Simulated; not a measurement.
# Which phonons couple to the electrons of PdTe

PdTe in the hexagonal space group P6₃/mmc, a = 4.157 Å and c = 5.612 Å. Computed with PBEsol: phonons by linear response on 3 × 3 × 2 wavevectors and couplings interpolated to a 24 × 24 × 12 mesh, at the computed lattice constants.

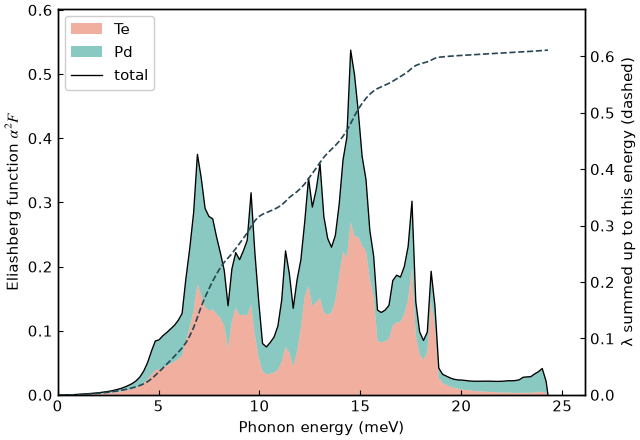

α²F counts the phonons at each energy, weighted by how strongly they scatter electrons at the Fermi level; λ is twice the integral of α²F(ω)/ω. The dashed line ends at λ = 0.61. Phonons under 9.7 meV supply half of it. Te accounts for 51 % of λ. The logarithmic mean of the phonon energies, weighted by the coupling, is 9.7 meV. With μ* = 0.1 for the Coulomb repulsion the Allen–Dynes formula turns these numbers into a superconducting transition near 3 K, an estimate that depends strongly on λ and μ*. Halving the mesh of the coupling within this run changes λ by 8 %, so it is settled no better than that.

Cost of the run (DFPT phonons and electron-phonon coupling, PBEsol, TePd, 4 atoms, k-mesh 15×15×10, cutoff 420 eV, q-mesh 3×3×2, dense mesh 24×24×12): 1.8 min of wall time on 1 × NVIDIA GB200 with 16 threads of Arm Neoverse V2, shared host.
